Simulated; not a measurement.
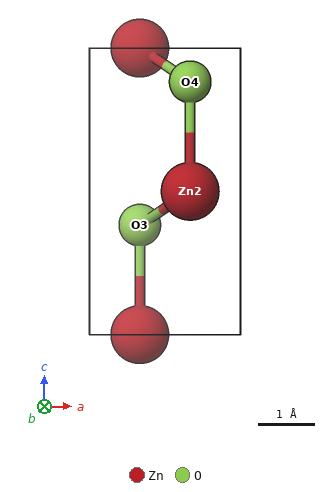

Figure 1. The input geometry (ball-and-stick view of the cell of the calculation, along the b axis; atoms are numbered from 1 in the order of the input). An atom can appear more than once, as a periodic image.

## Single-point calculation of ZnO

ZnO (4 atoms in the cell), computed with DFT PBE, scalar-relativistic, plane waves, PAW, no spin polarisation.

The structure derives from an entry of the Crystallography Open Database. It belongs to a series of runs on one base structure; here: strain -0.025 along x and y, +0.000 along z, atoms carried along. Figures and captions count atoms from 1; the log counts them from 0 in places.

Input
```yaml
crystal:
  lattice:
    - [3.1681637558, 0.0, 0.0]
    - [-1.5840818779, 2.7437102959, 0.0]
    - [0.0, 0.0, 5.2038]
  atoms:
    - { symbol: Zn, position: [0.3333333333, 0.6666666667, 0.0] }
    - { symbol: Zn, position: [0.6666666667, 0.3333333333, 0.5] }
    - { symbol: O, position: [0.3333333333, 0.6666666667, 0.3821] }
    - { symbol: O, position: [0.6666666667, 0.3333333333, 0.8821] }
basis:
  ecutwfc: 420
kpoints:
  mp_grid: { grid: [12, 12, 6] }
hamiltonian:
  xc: pbe
scf:
  occupations: { method: gaussian, width: 0.05 }
output:
  forces: true
  stress: true
  eigenvalues: true
  write_density: true
  write_potential: true
  elf: true
  volumetric_format: npy
```

Command:
```bash
dft run input.yaml --threads 1 --pin off --max-ram 2560MiB --backend cpu --events-out ev --progress --plain --runs-dir out
```

What the program printed
```
Engine: dft, aarch64-unknown-linux-gnu
Pseudopotentials: kind: paw
Pseudopotential: Zn, paw, valence charge 12, recommended cutoff 420 eV (normal), Zn.paw
Pseudopotential: O, paw, valence charge 6, recommended cutoff 420 eV (normal), O.paw
Functional definition: PBE
  parameter kappa = 0.804
  parameter beta = 0.06672455060314922
  exchange = pbe_x(kappa = kappa, mu = beta*pi^2/3)
  correlation = pbe_c(beta = beta)
Crystal: 4 atoms, lattice volume = 45.234 Å³
Basis set: ecut = 420 eV, 893 PW (Γ), exchange–correlation on 48×48×72 points (8 copies of the dense FFT grid, shifted against one another)
Bands: 22, of which v1, the nominal top of the filled ones, is band 18 counted from 1 (17 counted from 0)
Symmetry: 12 space group operations
Space group: P63mc (ITA 186), of the structure as read, at distance tolerance 3.6e-5 Å
k-points: 76 of 864 (time reversal used)
Non-local potential: Zn, projectors of the file, l = 0: 2, l = 1: 2, l = 2: 3, l = 3: 1
Non-local potential: O, projectors of the file, l = 0: 2, l = 1: 2, l = 2: 1
PAW form: soft (Blöchl's): semilocal exchange-correlation on the pseudo side does not see the compensation charge
PAW one-centre angular grid: Zn, 590 points (default); XC on 64 Gauss nodes
PAW one-centre angular grid: O, 110 points (default); XC on 64 Gauss nodes
Initial density: superposition of atomic densities (neutral atoms: chi_scale 0, normalization atom), corrected by the library's trained network
Initial wavefunctions: pseudopotential atomic-orbital guess
Functional: x = pbe(κ = 0.804, μ = 0.2195149727645171), c = pbe(β = 0.06672455060314922)
SCF iter   1: F=—  HF=-7773.517829 eV  |F-HF|=—  |Δ(HF+E_count)|=         —  Δρ=8.67e-4  dr2=1.28e-4  ethr=1.77e-3  ⟨swp⟩=6.2  Hψ=7725  notcnv=0
preconditioner: auto → Resta (q_TF=auto, 2.626 Å⁻¹)  ε∞=7.4  [insulator: Δε(μ)=0.840 eV  Ē_g=13.076 eV  σ=0.050 eV  W_gap=1.00  n_scr=22 (ndim 8)  ℏωp=33.1 eV  f_vac=0.027  D(μ)=0.00/eV (n_scr^D=0)  ε∞_Penn≈7.4]
SCF iter   2: F=—  HF=-7773.518757 eV  |F-HF|=—  |Δ(HF+E_count)|=   9.28e-4  Δρ=4.11e-4  dr2=2.39e-5  ethr=3.56e-7  ⟨swp⟩=2.5  Hψ=3964  notcnv=0
SCF iter   3: F=—  HF=-7773.518885 eV  |F-HF|=—  |Δ(HF+E_count)|=   1.28e-4  Δρ=2.42e-4  dr2=1.22e-5  ethr=6.65e-8  ⟨swp⟩=2.0  Hψ=2886  notcnv=0
SCF iter   4: F=—  HF=-7773.518931 eV  |F-HF|=—  |Δ(HF+E_count)|=   4.62e-5  Δρ=8.31e-5  dr2=2.29e-6  ethr=3.38e-8  ⟨swp⟩=2.0  Hψ=3027  notcnv=0
SCF iter   5: F=—  HF=-7773.518931 eV  |F-HF|=—  |Δ(HF+E_count)|=   9.95e-8  Δρ=2.61e-5  dr2=2.83e-7  ethr=6.37e-9  ⟨swp⟩=2.6  Hψ=2929  notcnv=0
SCF iter   6: F=-7773.518931 eV  HF=-7773.518931 eV  |F-HF|=3.29e-8  |Δ(HF+E_count)|=   4.58e-7  Δρ=1.34e-5  dr2=4.75e-8  ethr=2.78e-10  ⟨swp⟩=9.0  Hψ=12390  notcnv=0
SCF 1 converged in 6 iterations: F = -7773.518931 eV  dr2 = 4.75e-8
  greatest PAW one-centre occupation: 0.987 electrons in one spin orbital (limit 2), on the Zn atom at site 0 (counted from 0), in its partial waves of l = 2
SCF converged after 6 iterations
Free energy (F): -7773.518931 eV
Harris-Foulkes:  -7773.518931 eV  (|F-HF|=3.29e-8)
Internal energy: -7773.518931 eV  (E = F + TS)
E sigma→0 (E₀):  -7773.518931 eV
Fermi energy:    8.468230 eV
--- Per-component energies (eV) ---
  E_band       = 87.514531
  E_kinetic    = 614.965113
  E_local      = -3925.909088  (includes V_loc(G=0)·N_el)
  E_nonlocal   = 1335.665135
  E_hartree    = 1616.406299
  E_xc         = -421.200579
  E_vxc        = -291.557309  (∫ρ·V_xc dr)
  E_paw        = -3980.192719  (= ΣΔE_a)
  E_vpaw       = -878.472036  (= ΣTr[D̂ρ^β])
  E_aug_tail   = 0.004286  (compensation charges beyond the density's cutoff)
  E_ewald      = -3013.257378
  E_smearing   = -0.000000  (= −TS)
  E_closure    = -0.000000  (closes the sum)
  Σ components = -7773.518931   (vs F -7773.518931, Δ=0.00e0)
--- Forces (eV/Å), atoms counted from 1 ---
  atom   1  Zn     0.00000000    -0.00000000     0.30614568
  atom   2  Zn    -0.00000000     0.00000000     0.30614568
  atom   3  O     -0.00000000     0.00000000    -0.30616620
  atom   4  O      0.00000000    -0.00000000    -0.30616620
  max |Σ_I F_I| component: 4.10e-5 eV/Å
--- Stress (GPa, compression-positive) ---
       15.853598      -0.000000      -0.000000
       -0.000000      15.853598       0.000000
       -0.000000       0.000000       9.293688
  P = ⅓ Tr σ = 13.6670 GPa (136.670 kbar)
--- Band table (eV; the first three rows and the last of 76) ---
  k-point 0: bands = ["-10.4925", "-9.7238", "1.9586", "2.0179", "2.0179", "2.1272", "2.2042", "2.2042", "3.3934", "3.3934", "3.6120", "3.6120", "3.9435", "7.2697", "7.2697", "7.8626", "8.0494", "8.0494", "8.8850", "13.5026", "16.2063", "21.3841"]
  k-point 1: bands = ["-10.4440", "-9.7785", "1.8864", "2.0251", "2.0251", "2.0710", "2.1858", "2.1858", "3.4129", "3.4129", "3.6029", "3.6029", "4.2217", "7.3220", "7.3225", "7.3225", "7.9982", "7.9982", "9.5133", "13.2274", "16.4475", "21.0603"]
  k-point 2: bands = ["-10.3095", "-9.9256", "1.8001", "1.9396", "2.0484", "2.0484", "2.1406", "2.1406", "3.4627", "3.4627", "3.5732", "3.5732", "4.8810", "6.5137", "7.4667", "7.4667", "7.8571", "7.8571", "10.5310", "12.5255", "17.1060", "19.5194"]
  k-point 75: bands = ["-9.5253", "-9.5253", "2.0313", "2.0313", "2.2197", "2.2197", "2.8798", "2.8798", "3.3814", "3.3814", "3.9760", "3.9760", "4.1723", "4.1723", "5.1417", "5.1417", "6.6265", "6.6265", "16.1467", "16.1467", "16.1516", "16.1516"]
```

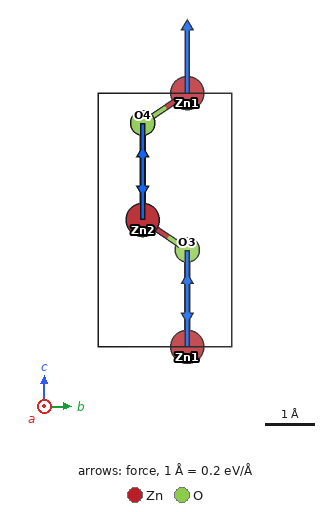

Figure 2. Forces on the atoms as blue arrows (ball-and-stick view of the cell of the calculation, along the a axis; atoms are numbered from 1 in the order of the input). The largest act on O3, O4 (0.31 eV/Å); Zn1, Zn2 (0.31 eV/Å). The geometry is not a stationary point of this energy.

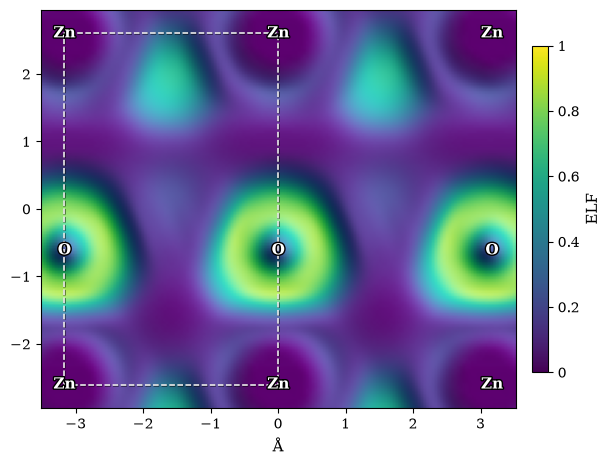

Figure 3. Electron localisation function on the (100) plane of the conventional cell. The section cuts through Zn and O sites. Zn–O (1.99 Å): the ELF is about 0.25 at the midpoint. Core electrons are frozen (PAW), so the fields are smoothed inside the atomic spheres.

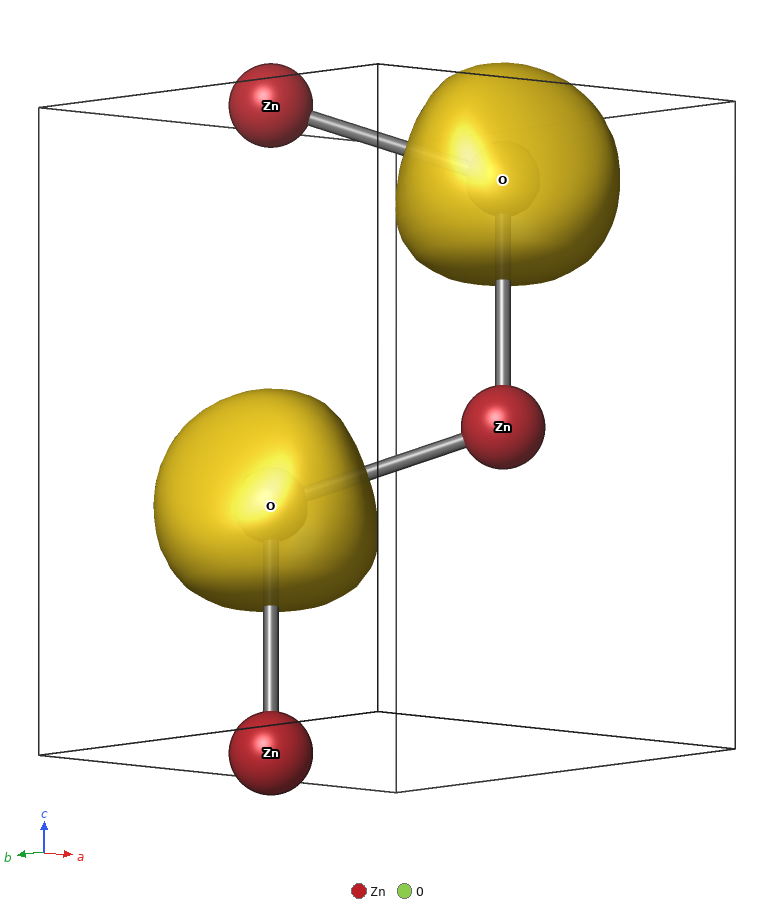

Figure 4. Isosurface of the ELF at 0.6 (yellow), seen at an oblique angle. Core shells and regions of very low density are left out. Sticks mark near contacts. The outline is the cell set on symmetry axes. Values along the shortest contacts: Zn–O (1.93 Å): the ELF is about 0.25 at the midpoint. Zn–O (1.99 Å): the ELF is about 0.25 at the midpoint.

Summary

| quantity | value |
| --- | --- |
| outcome | converged |
| space group (tolerance 0.01 Å) | P6₃mc (186) |
| electrons treated | 36 |
| free energy | −7773.5189 eV |
| Fermi energy | 8.468 eV |
| gap on the k-point mesh | 0.84 eV |
| pressure | 13.67 GPa |
| largest force (length of the vector) | 0.306 eV/Å |
| hardware | 1 thread of Arm Neoverse V1, 24 GiB of memory available, shared host |
| wall time | 9.4 s |
| peak memory | 0.36 GiB |

Remarks

The cell is under a pressure of 13.7 GPa at this level, so it is not at its equilibrium volume.
